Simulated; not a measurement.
# Run report: TaSF$_{3}$, molecular dynamics

System: TaSF$_{3}$.
Method: RKS r2SCAN/def2-SVP.

The geometry comes from this level: PBE0-D4/def2-SVP. Figures and captions count atoms from 1; the log counts them from 0 in places.

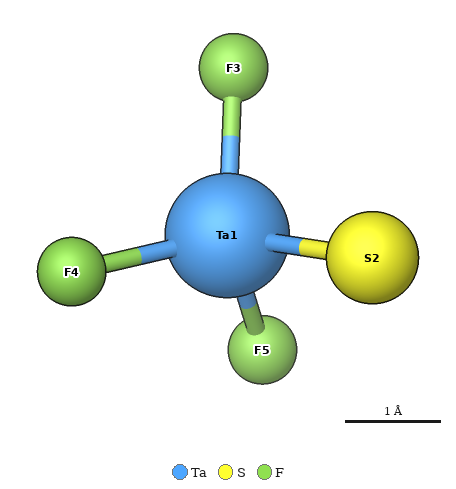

Figure 1. The input geometry (ball-and-stick view, seen at a tilt; atoms are numbered from 1 in the order of the input). Sticks mark near contacts. Bond lengths as drawn: F–Ta 1.87 Å and S–Ta 2.15 Å.

## Input
```yaml
crystal:
  periodic: [false, false, false]
  atoms:
    - {symbol: Ta, position_ang: [-0.000126, 0.000571, -0.092905]}
    - {symbol: S, position_ang: [0.009576, -0.016838, 2.055244]}
    - {symbol: F, position_ang: [1.776940, 0.009887, -0.662421]}
    - {symbol: F, position_ang: [-0.896502, 1.544018, -0.637309]}
    - {symbol: F, position_ang: [-0.889877, -1.537628, -0.662619]}
basis:
  gaussian: {orbitals: def2-SVP}
hamiltonian: {xc: {name: r2SCAN}}
md: {timestep: 1 fs, n_steps: 15, ensemble: nvt_nose_hoover, temperature: 500, initial_velocities: maxwell_boltzmann, seed: 389}
scf: {omitted_lower_state_checks: [starts]}
```

Command:
```bash
dft run in.yaml --threads 4 --pin off --events-out ev --progress --plain --max-ram 3916MiB
```

## What the program printed
```
Functional definition: r2SCAN
  name "r2SCAN"
  cite "Furness, Kaplan, Ning, Perdew & Sun, J. Phys. Chem. Lett. 11, 8208 (2020) doi:10.1021/acs.jpclett.0c02405"
  cite "Furness, Kaplan, Ning, Perdew & Sun, J. Phys. Chem. Lett. 11, 9248 (2020) doi:10.1021/acs.jpclett.0c03077"
  parent r2scan
  parameter k0 = 0.174
  parameter k1 = 0.065
  parameter a1 = 4.9479
  exchange = r2scan_x(k0 = k0, k1 = k1, a1 = a1)
  correlation = r2scan_c
these checks for a lower state are left out or cut short: starts
953 factors; their error is unknown
mean field evaluation 1: about -20526.3401 eV, gradient 5.8e1 eV
mean field evaluation 2: about -20466.5809 eV, gradient 1.9e2 eV
mean field evaluation 4: about -20530.8196 eV, gradient 2.1e1 eV
mean field evaluation 8: about -20532.1652 eV, gradient 3.5e-2 eV
mean field evaluation 16: about -20532.0993 eV, gradient 5.9e-5 eV
mean field -20532.09925847 eV, -754.5407305921 hartree, gradient 5.9e-5 eV, S^2 0.000000; 0 other end points of the search recorded, 0 dependent functions left out
the calculation of the forces begins
reference -20532.09927926 eV, -754.5407313559 hartree; 28, 28 occupied and 64, 64 virtual orbitals, 953 factors
md step     0: t =     0.00 fs  T =   500.0 K  F+E_penalty+E_count = -20532.09925847 eV  E_kin = 0.193890 eV  conserved = -20531.90536847 eV  (28 SCF iters)
these checks for a lower state are left out or cut short: starts, cluster_reference, orbital_swaps, neighbouring_geometries, increment
953 factors; their error is unknown
mean field -20532.09975282 eV, -754.5407487592 hartree, gradient 2.7e-5 eV, S^2 0.000000; 0 other end points of the search recorded, 0 dependent functions left out
[... from here on the field's lines of each further geometry are left out, up to the last ...]
md step     1: t =     1.00 fs  T =   501.3 K  F+E_penalty+E_count = -20532.09975282 eV  E_kin = 0.194385 eV  conserved = -20531.90536778 eV  (32 SCF iters)
md step     2: t =     2.00 fs  T =   497.0 K  F+E_penalty+E_count = -20532.09809966 eV  E_kin = 0.192741 eV  conserved = -20531.90535896 eV  (33 SCF iters)
md step     3: t =     3.00 fs  T =   487.6 K  F+E_penalty+E_count = -20532.09442723 eV  E_kin = 0.189084 eV  conserved = -20531.90534316 eV  (32 SCF iters)
md step     4: t =     4.00 fs  T =   473.6 K  F+E_penalty+E_count = -20532.08897611 eV  E_kin = 0.183656 eV  conserved = -20531.90532190 eV  (32 SCF iters)
md step     5: t =     5.00 fs  T =   455.9 K  F+E_penalty+E_count = -20532.08207580 eV  E_kin = 0.176783 eV  conserved = -20531.90529686 eV  (32 SCF iters)
md step     6: t =     6.00 fs  T =   435.4 K  F+E_penalty+E_count = -20532.07411791 eV  E_kin = 0.168859 eV  conserved = -20531.90526979 eV  (32 SCF iters)
md step     7: t =     7.00 fs  T =   413.4 K  F+E_penalty+E_count = -20532.06552792 eV  E_kin = 0.160306 eV  conserved = -20531.90524247 eV  (33 SCF iters)
md step     8: t =     8.00 fs  T =   390.8 K  F+E_penalty+E_count = -20532.05673764 eV  E_kin = 0.151556 eV  conserved = -20531.90521644 eV  (32 SCF iters)
md step     9: t =     9.00 fs  T =   368.8 K  F+E_penalty+E_count = -20532.04816014 eV  E_kin = 0.143023 eV  conserved = -20531.90519303 eV  (32 SCF iters)
md step    10: t =    10.00 fs  T =   348.3 K  F+E_penalty+E_count = -20532.04016813 eV  E_kin = 0.135077 eV  conserved = -20531.90517333 eV  (32 SCF iters)
md step    11: t =    11.00 fs  T =   330.2 K  F+E_penalty+E_count = -20532.03307624 eV  E_kin = 0.128034 eV  conserved = -20531.90515815 eV  (32 SCF iters)
md step    12: t =    12.00 fs  T =   315.0 K  F+E_penalty+E_count = -20532.02712742 eV  E_kin = 0.122135 eV  conserved = -20531.90514808 eV  (32 SCF iters)
md step    13: t =    13.00 fs  T =   303.1 K  F+E_penalty+E_count = -20532.02248347 eV  E_kin = 0.117543 eV  conserved = -20531.90514341 eV  (33 SCF iters)
md step    14: t =    14.00 fs  T =   294.8 K  F+E_penalty+E_count = -20532.01921968 eV  E_kin = 0.114333 eV  conserved = -20531.90514424 eV  (32 SCF iters)
the calculation of the forces begins
reference -20532.01734407 eV, -754.5377202935 hartree; 28, 28 occupied and 64, 64 virtual orbitals, 953 factors
these checks for a lower state are left out or cut short: starts
953 factors; their error is unknown
mean field -20532.01732327 eV, -754.5377195291 hartree, gradient 9.1e-6 eV, S^2 0.000000; 0 other end points of the search recorded, 0 dependent functions left out
the calculation of the forces begins
reference -20532.01734407 eV, -754.5377202935 hartree; 28, 28 occupied and 64, 64 virtual orbitals, 953 factors
md step    15: t =    15.00 fs  T =   290.1 K  F+E_penalty+E_count = -20532.01732327 eV  E_kin = 0.112494 eV  conserved = -20531.90515046 eV  (14 SCF iters)
```

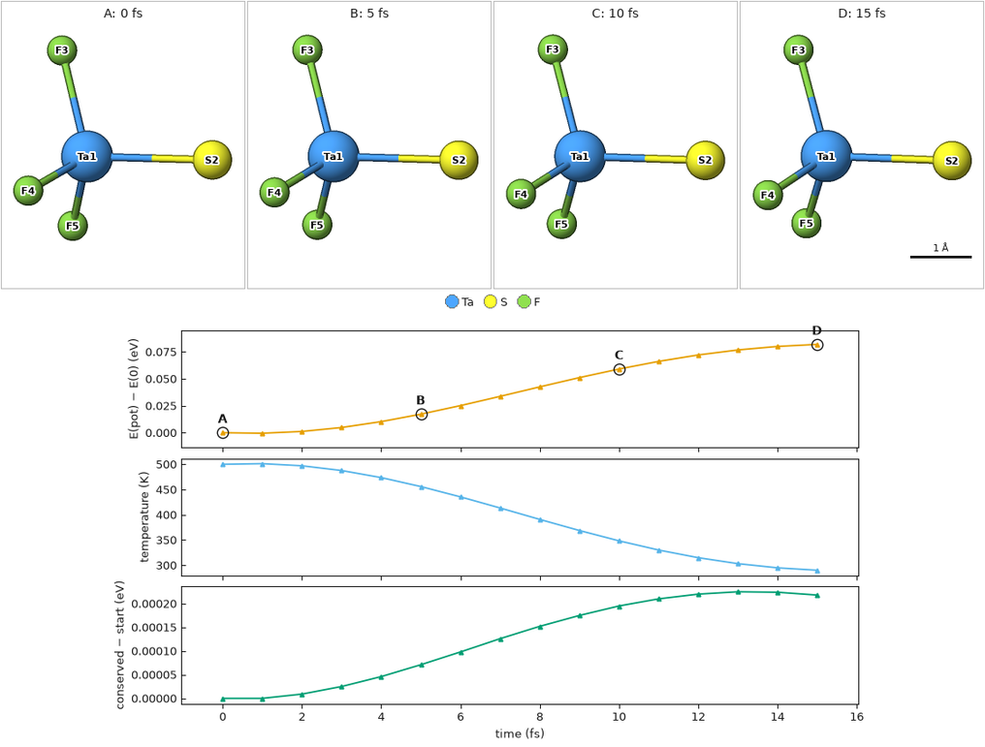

Figure 2. Frames of the molecular dynamics (ball-and-stick, seen at a tilt) above the curves, on which the letters mark them. The trajectory kept here has 16 frames over 15 fs. The temperature starts at 500 K, ranges from 290 to 501 K and averages 330 K over the second half. The potential energy ends 0.082 eV above its first value. The conserved quantity stays within 0.00022 eV. After an unweighted best fit of the last frame on the first, the root-mean-square displacement is 0.08 Å.

```
Total energy: -20532.01734407 eV, -754.5377202935 hartree
Atom 0 at     0.005947    -0.002119    -0.084035 Å, force     0.268731     1.373786    -0.754593 eV/Å
Atom 1 at    -0.011085     0.023180     2.081167 Å, force     0.065602    -0.224878    -0.184625 eV/Å
Atom 2 at     1.799303    -0.070272    -0.728575 Å, force    -0.935551     0.146831     0.485739 eV/Å
Atom 3 at    -0.976421     1.555903    -0.612773 Å, force     0.767781    -1.072538     0.279136 eV/Å
Atom 4 at    -0.855299    -1.511259    -0.749222 Å, force    -0.166563    -0.223200     0.174343 eV/Å
Dipole moment:     0.006771    -0.018405    -0.296478 e Å
Checks for a lower state left out: starts
```

## Trajectory as extended XYZ (Å, eV, eV/Å), 16 frames, from step=0 to step=15
```
5
Properties=species:S:1:pos:R:3:forces:R:3 step=0 time_fs=0.0 energy=-20532.09926 temperature=500.0
Ta   -0.0001    0.0006   -0.0929   -0.0025   0.0027  -0.2195
S     0.0096   -0.0168    2.0552    0.0019  -0.0034   0.3784
F     1.7769    0.0099   -0.6624    0.1614   0.0001  -0.0539
F    -0.8965    1.5440   -0.6373   -0.0812   0.1405  -0.0515
F    -0.8899   -1.5376   -0.6626   -0.0796  -0.1398  -0.0535
5
Properties=species:S:1:pos:R:3:forces:R:3 step=1 time_fs=1.0 energy=-20532.09975 temperature=501.3
Ta    0.0002    0.0001   -0.0921    0.0555   0.2220  -0.3081
S     0.0082   -0.0140    2.0565    0.0056  -0.0220   0.3568
F     1.7800    0.0044   -0.6676    0.0284   0.0050   0.0007
F    -0.9031    1.5468   -0.6362    0.0174  -0.0210  -0.0011
F    -0.8869   -1.5348   -0.6684   -0.1069  -0.1841  -0.0483
5
Properties=species:S:1:pos:R:3:forces:R:3 step=2 time_fs=2.0 energy=-20532.09810 temperature=497.0
Ta    0.0005   -0.0004   -0.0913    0.1118   0.4318  -0.3913
S     0.0067   -0.0111    2.0579    0.0092  -0.0403   0.3313
F     1.7831   -0.0011   -0.6727   -0.1026   0.0107   0.0551
F    -0.9097    1.5495   -0.6352    0.1139  -0.1772   0.0473
F    -0.8841   -1.5321   -0.6742   -0.1323  -0.2249  -0.0423
5
Properties=species:S:1:pos:R:3:forces:R:3 step=3 time_fs=3.0 energy=-20532.09443 temperature=487.6
Ta    0.0008   -0.0009   -0.0905    0.1650   0.6285  -0.4682
S     0.0053   -0.0083    2.0594    0.0128  -0.0584   0.3022
F     1.7861   -0.0066   -0.6778   -0.2293   0.0173   0.1085
F    -0.9163    1.5522   -0.6341    0.2069  -0.3257   0.0928
F    -0.8812   -1.5296   -0.6800   -0.1554  -0.2616  -0.0354
5
Properties=species:S:1:pos:R:3:forces:R:3 step=4 time_fs=4.0 energy=-20532.08898 temperature=473.6
Ta    0.0012   -0.0014   -0.0898    0.2138   0.8091  -0.5377
S     0.0039   -0.0054    2.0610    0.0163  -0.0760   0.2698
F     1.7890   -0.0120   -0.6829   -0.3497   0.0246   0.1604
F    -0.9227    1.5547   -0.6329    0.2952  -0.4645   0.1349
F    -0.8785   -1.5271   -0.6858   -0.1756  -0.2932  -0.0274
5
Properties=species:S:1:pos:R:3:forces:R:3 step=5 time_fs=5.0 energy=-20532.08208 temperature=455.9
Ta    0.0015   -0.0018   -0.0891    0.2573   0.9714  -0.5994
S     0.0025   -0.0026    2.0627    0.0199  -0.0931   0.2344
F     1.7917   -0.0175   -0.6879   -0.4621   0.0329   0.2099
F    -0.9290    1.5570   -0.6317    0.3778  -0.5919   0.1730
F    -0.8759   -1.5248   -0.6916   -0.1927  -0.3192  -0.0179
5
Properties=species:S:1:pos:R:3:forces:R:3 step=6 time_fs=6.0 energy=-20532.07412 temperature=435.4
Ta    0.0019   -0.0021   -0.0884    0.2943   1.1133  -0.6528
S     0.0011    0.0002    2.0644    0.0235  -0.1097   0.1966
F     1.7942   -0.0229   -0.6927   -0.5651   0.0419   0.2565
F    -0.9351    1.5589   -0.6304    0.4538  -0.7066   0.2066
F    -0.8733   -1.5227   -0.6974   -0.2064  -0.3390  -0.0068
5
Properties=species:S:1:pos:R:3:forces:R:3 step=7 time_fs=7.0 energy=-20532.06553 temperature=413.4
Ta    0.0023   -0.0024   -0.0878    0.3241   1.2337  -0.6977
S    -0.0003    0.0029    2.0662    0.0272  -0.1256   0.1566
F     1.7964   -0.0283   -0.6975   -0.6575   0.0517   0.2997
F    -0.9410    1.5605   -0.6290    0.5225  -0.8077   0.2354
F    -0.8709   -1.5207   -0.7033   -0.2164  -0.3521   0.0060
5
Properties=species:S:1:pos:R:3:forces:R:3 step=8 time_fs=8.0 energy=-20532.05674 temperature=390.8
Ta    0.0027   -0.0027   -0.0872    0.3462   1.3313  -0.7340
S    -0.0017    0.0056    2.0680    0.0312  -0.1408   0.1150
F     1.7982   -0.0337   -0.7021   -0.7383   0.0622   0.3391
F    -0.9466    1.5617   -0.6275    0.5835  -0.8943   0.2592
F    -0.8685   -1.5189   -0.7091   -0.2226  -0.3585   0.0207
5
Properties=species:S:1:pos:R:3:forces:R:3 step=9 time_fs=9.0 energy=-20532.04816 temperature=368.8
Ta    0.0031   -0.0028   -0.0866    0.3600   1.4058  -0.7618
S    -0.0031    0.0083    2.0699    0.0353  -0.1552   0.0722
F     1.7997   -0.0391   -0.7065   -0.8068   0.0733   0.3744
F    -0.9519    1.5625   -0.6258    0.6364  -0.9661   0.2779
F    -0.8663   -1.5173   -0.7150   -0.2249  -0.3578   0.0373
5
Properties=species:S:1:pos:R:3:forces:R:3 step=10 time_fs=10.0 energy=-20532.04017 temperature=348.3
Ta    0.0035   -0.0029   -0.0861    0.3653   1.4570  -0.7812
S    -0.0044    0.0109    2.0718    0.0396  -0.1689   0.0286
F     1.8008   -0.0444   -0.7107   -0.8623   0.0849   0.4053
F    -0.9569    1.5627   -0.6240    0.6807  -1.0227   0.2914
F    -0.8642   -1.5159   -0.7208   -0.2234  -0.3503   0.0559
5
Properties=species:S:1:pos:R:3:forces:R:3 step=11 time_fs=11.0 energy=-20532.03308 temperature=330.2
Ta    0.0040   -0.0029   -0.0856    0.3621   1.4848  -0.7921
S    -0.0058    0.0135    2.0737    0.0443  -0.1817  -0.0153
F     1.8014   -0.0497   -0.7148   -0.9045   0.0969   0.4314
F    -0.9616    1.5625   -0.6221    0.7164  -1.0638   0.2996
F    -0.8622   -1.5147   -0.7266   -0.2182  -0.3362   0.0764
5
Properties=species:S:1:pos:R:3:forces:R:3 step=12 time_fs=12.0 energy=-20532.02713 temperature=315.0
Ta    0.0044   -0.0028   -0.0851    0.3505   1.4897  -0.7948
S    -0.0071    0.0160    2.0756    0.0492  -0.1937  -0.0590
F     1.8016   -0.0549   -0.7186   -0.9331   0.1092   0.4527
F    -0.9659    1.5617   -0.6200    0.7431  -1.0894   0.3024
F    -0.8603   -1.5136   -0.7323   -0.2096  -0.3158   0.0987
5
Properties=species:S:1:pos:R:3:forces:R:3 step=13 time_fs=13.0 energy=-20532.02248 temperature=303.1
Ta    0.0049   -0.0027   -0.0847    0.3307   1.4723  -0.7894
S    -0.0085    0.0184    2.0775    0.0544  -0.2049  -0.1021
F     1.8013   -0.0601   -0.7221   -0.9479   0.1217   0.4689
F    -0.9698    1.5603   -0.6177    0.7606  -1.0994   0.3000
F    -0.8586   -1.5127   -0.7380   -0.1978  -0.2897   0.1226
5
Properties=species:S:1:pos:R:3:forces:R:3 step=14 time_fs=14.0 energy=-20532.01922 temperature=294.8
Ta    0.0054   -0.0024   -0.0844    0.3033   1.4334  -0.7760
S    -0.0098    0.0208    2.0794    0.0598  -0.2153  -0.1441
F     1.8006   -0.0652   -0.7255   -0.9487   0.1343   0.4800
F    -0.9733    1.5584   -0.6153    0.7689  -1.0938   0.2922
F    -0.8569   -1.5119   -0.7437   -0.1834  -0.2586   0.1479
5
Properties=species:S:1:pos:R:3:forces:R:3 step=15 time_fs=15.0 energy=-20532.01732 temperature=290.1
Ta    0.0059   -0.0021   -0.0840    0.2687   1.3738  -0.7546
S    -0.0111    0.0232    2.0812    0.0656  -0.2249  -0.1846
F     1.7993   -0.0703   -0.7286   -0.9356   0.1468   0.4857
F    -0.9764    1.5559   -0.6128    0.7678  -1.0725   0.2791
F    -0.8553   -1.5113   -0.7492   -0.1666  -0.2232   0.1743
```

## Key numbers

```json
{"quantity": "outcome", "value": "finished"}
{"quantity": "mean temperature over the second half", "value": "330 K"}
{"quantity": "trajectory", "value": "15 steps, 15 fs"}
{"quantity": "ensemble", "value": "nvt_nose_hoover"}
{"quantity": "temperature in the input", "value": "500 K"}
{"quantity": "time step", "value": "1 fs"}
{"quantity": "potential energy (last step)", "value": "−20532.0173 eV"}
{"quantity": "SCF solution under orbital rotations (last step)", "value": "stable"}
{"quantity": "largest force (length of the vector) (last step)", "value": "1.590 eV/Å"}
{"quantity": "dipole moment (last step)", "value": "1.43 D"}
{"quantity": "hardware", "value": "4 threads of Arm Neoverse V2, 23 GiB of memory available, shared host"}
{"quantity": "wall time", "value": "37 s (CPU time 2.4 min)"}
{"quantity": "peak memory", "value": "0.17 GiB"}
```

## Notes

So short a trajectory is not equilibrated. The temperature stays far from the 500 K of the thermostat over the second half: the run isn't equilibrated.
